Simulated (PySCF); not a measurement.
**Polarizability calculation of CHF₃**

System: CHF₃, SMILES FC(F)F.
Method: BHLYP/def2-SVPD, RKS (PySCF 2.14.0).

The geometry comes from this level: GFN2-xTB.

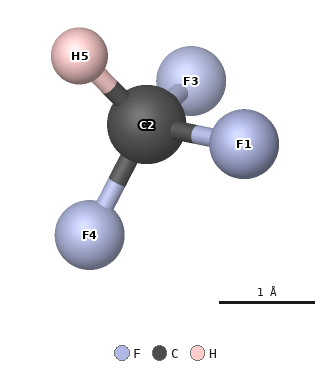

Figure 1. The input geometry (ball-and-stick view, seen at a tilt; atoms are numbered from 1 in the order of the input).

**Input (calc.py)**
```python
import numpy
from pyscf import gto, dft
from pyscf.prop.polarizability import rks
from rdkit import Chem

rd = Chem.MolFromMolFile('mol.sdf', removeHs=False, sanitize=False)
xyz = rd.GetConformer().GetPositions()
geom = [(a.GetSymbol(), tuple(x)) for a, x in zip(rd.GetAtoms(), xyz)]
for s, x in geom:
    print('%-2s %12.6f %12.6f %12.6f' % (s, *x))

system = gto.Mole()
system.atom = geom
system.charge = 0
system.max_memory = 1860
system.basis = 'def2-svpd'
system.verbose = 4
system.spin = 0
system.build()

calc0 = dft.RKS(system, xc='bhandhlyp')
calc0.diis_space = 6
calc0.kernel()

energy = calc0.e_tot
print('E = %.10f Eh' % energy)
pol = rks.Polarizability(calc0)
alpha = pol.polarizability()
print('isotropic polarizability %.4f bohr^3' % (numpy.trace(alpha) / 3))
alpha_w = pol.polarizability_with_freq(freq=0.0428)
```

**File mol.sdf**
```

     RDKit          3D

  5  4  0  0  0  0  0  0  0  0999 V2000
   -0.6677   -0.3324    1.0751 F   0  0  0  0  0  0  0  0  0  0  0  0
    0.0190    0.0546    0.0068 C   0  0  0  0  0  0  0  0  0  0  0  0
    1.0424   -0.7749   -0.1574 F   0  0  0  0  0  0  0  0  0  0  0  0
   -0.7713   -0.0388   -1.0564 F   0  0  0  0  0  0  0  0  0  0  0  0
    0.3776    1.0915    0.1320 H   0  0  0  0  0  0  0  0  0  0  0  0
  2  1  1  0
  3  2  1  0
  4  2  1  0
  5  2  1  0
M  END
$$$$
```

Run on 1 thread of Arm Neoverse V1, 24 GiB of memory available, shared host.

Run as:
```bash
OMP_NUM_THREADS=1 python calc.py
```

**The program's output**
```
F     -0.667700    -0.332400     1.075100
C      0.019000     0.054600     0.006800
F      1.042400    -0.774900    -0.157400
F     -0.771300    -0.038800    -1.056400
H      0.377600     1.091500     0.132000

PySCF version 2.14.0

[INPUT] num. atoms = 5
[INPUT] num. electrons = 34
[INPUT] charge = 0
[INPUT] spin (= nelec alpha-beta = 2S) = 0
[INPUT] symmetry False subgroup None
[INPUT] Mole.unit = angstrom
[INPUT] Symbol           X                Y                Z      unit          X                Y                Z       unit  Magmom
[INPUT]  1 F     -0.667700000000  -0.332400000000   1.075100000000 AA   -1.261770133372  -0.628144963805   2.031644556520 Bohr   0.0
[INPUT]  2 C      0.019000000000   0.054600000000   0.006800000000 AA    0.035904796367   0.103179046401   0.012850137647 Bohr   0.0
[INPUT]  3 F      1.042400000000  -0.774900000000  -0.157400000000 AA    1.969850512247  -1.464348773925  -0.297442892007 Bohr   0.0
[INPUT]  4 F     -0.771300000000  -0.038800000000  -1.056400000000 AA   -1.457545759877  -0.073321373633  -1.996306677991 Bohr   0.0
[INPUT]  5 H      0.377600000000   1.091500000000   0.132000000000 AA    0.713560584636   2.062636064963   0.249443848443 Bohr   0.0

nuclear repulsion = 134.275042186549
number of shells = 39
number of NR pGTOs = 139
number of NR cGTOs = 97
basis = def2-svpd
ecp = {}

******** <class 'pyscf.dft.rks.RKS'> ********
method = RKS
initial guess = minao
damping factor = 0
level_shift factor = 0
DIIS = <class 'pyscf.scf.diis.CDIIS'>
diis_start_cycle = 1
diis_space = 6
diis_damp = 0
SCF conv_tol = 1e-09
SCF conv_tol_grad = None
SCF max_cycles = 50
direct_scf = True
direct_scf_tol = 1e-13
XC library pyscf.dft.libxc version 7.0.0
    S. Lehtola, C. Steigemann, M. J.T. Oliveira, and M. A.L. Marques.,  SoftwareX 7, 1–5 (2018)
XC functionals = bhandhlyp
    Defined through Gaussian implementation.
radial grids:
    Treutler-Ahlrichs [JCP 102, 346 (1995); DOI:10.1063/1.469408] (M4) radial grids

becke partition: Becke, JCP 88, 2547 (1988); DOI:10.1063/1.454033
pruning grids: <function nwchem_prune>
grids dens level: 3
symmetrized grids: False
atomic radii adjust function: <function treutler_atomic_radii_adjust>
small_rho_cutoff = 0
Set gradient conv threshold to 3.16228e-05
Initial guess from minao.
tot grids = 66712
init E= -338.366047042196
  HOMO = -0.430842284124729  LUMO = 0.0422969569881939  gap/eV = 12.87477
cycle= 1 E= -337.749511924891  delta_E= 0.617  |g|= 0.808  |ddm|= 2.35
  HOMO = -0.4831179988143  LUMO = 0.0156963042786336  gap/eV = 13.57343
cycle= 2 E= -337.748513862473  delta_E= 0.000998  |g|= 0.866  |ddm|=  1.2
  HOMO = -0.501528557434471  LUMO = 0.0398559666873677  gap/eV = 14.73182
cycle= 3 E= -337.867709367791  delta_E= -0.119  |g|= 0.045  |ddm|= 0.626
  HOMO = -0.490268205819395  LUMO = 0.0425250589363282  gap/eV = 14.49804
cycle= 4 E= -337.868048307419  delta_E= -0.000339  |g|= 0.0146  |ddm|= 0.0465
  HOMO = -0.492724935330891  LUMO = 0.0423592598848224  gap/eV = 14.56038
cycle= 5 E= -337.868094155927  delta_E= -4.58e-05  |g|= 0.00138  |ddm|= 0.0149
  HOMO = -0.492670060199115  LUMO = 0.042322885495679  gap/eV = 14.55790
cycle= 6 E= -337.868094804295  delta_E= -6.48e-07  |g|= 0.000197  |ddm|= 0.00281
  HOMO = -0.492692325625179  LUMO = 0.0423208768667198  gap/eV = 14.55845
cycle= 7 E= -337.868094823211  delta_E= -1.89e-08  |g|= 6.79e-05  |ddm|= 0.000385
  HOMO = -0.492687449423765  LUMO = 0.0423228795569548  gap/eV = 14.55837
cycle= 8 E= -337.868094823759  delta_E= -5.48e-10  |g|= 4.78e-05  |ddm|= 6.93e-05
  HOMO = -0.492686016141628  LUMO = 0.0423233520246242  gap/eV = 14.55835
cycle= 9 E= -337.868094824124  delta_E= -3.65e-10  |g|= 9.96e-06  |ddm|= 3.52e-05
  HOMO = -0.492686297253553  LUMO = 0.0423230807463044  gap/eV = 14.55835
Extra cycle  E= -337.868094824126  delta_E= -2.5e-12  |g|= 1.03e-05  |ddm|= 1.35e-05
converged SCF energy = -337.868094824126
E = -337.8680948241 Eh
Isotropic polarizability 17.3367602347
Polarizability anisotropy 0.702509839456
isotropic polarizability 17.3368 bohr^3
```

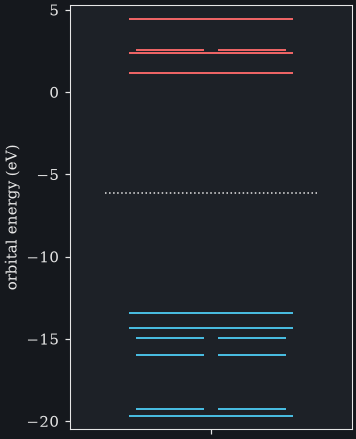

Figure 2. Orbital energies near the frontier; the dotted line parts filled from empty levels, and levels within 0.02 eV of each other stand side by side. Highest filled −13.41 eV, lowest empty 1.15 eV, 14.56 eV apart.

**Key numbers**

| quantity | value |
| --- | --- |
| outcome | converged |
| total energy | −337.868095 hartree |
| basis functions | 97 |
| HOMO | −13.41 eV |
| LUMO | 1.15 eV |
| dipole moment | 1.73 D |
| wall time | 2.3 min |
| peak memory | 0.54 GiB |

**Remarks**

Settings noted for this run: tied set to false; diis_space set to 6.
